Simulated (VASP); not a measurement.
# How the atoms sit in TiO

TiO (space group P6̄m2, No. 187), with a = 2.791 Å and c = 2.797 Å. This is the relaxed structure, by PBEsol in VASP.

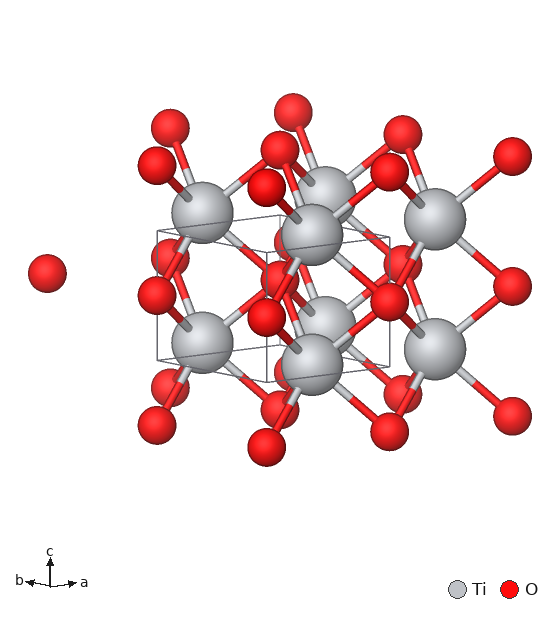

The frame is the conventional cell. Atoms beyond the cell are drawn where they complete the neighbours of those inside.

Around each Ti lie six O, at the corners of a trigonal prism, 2.13 Å away. The TiO₆ trigonal prisms share faces, edges and corners with one another. Each O is bound to six Ti. Taken together, the bonds run through the whole crystal in three dimensions.

The conventional cell holds 1 formula unit in 18.9 Å³, which makes a density of 5.62 g/cm³.

Cost of the run (VASP, cell relaxation, PBEsol, TiO, 2 atoms, k-mesh 18×18×14, cutoff 520 eV): 19 s of wall time on 4 MPI ranks of Intel Xeon 6975P-C (Granite Rapids), shared host.
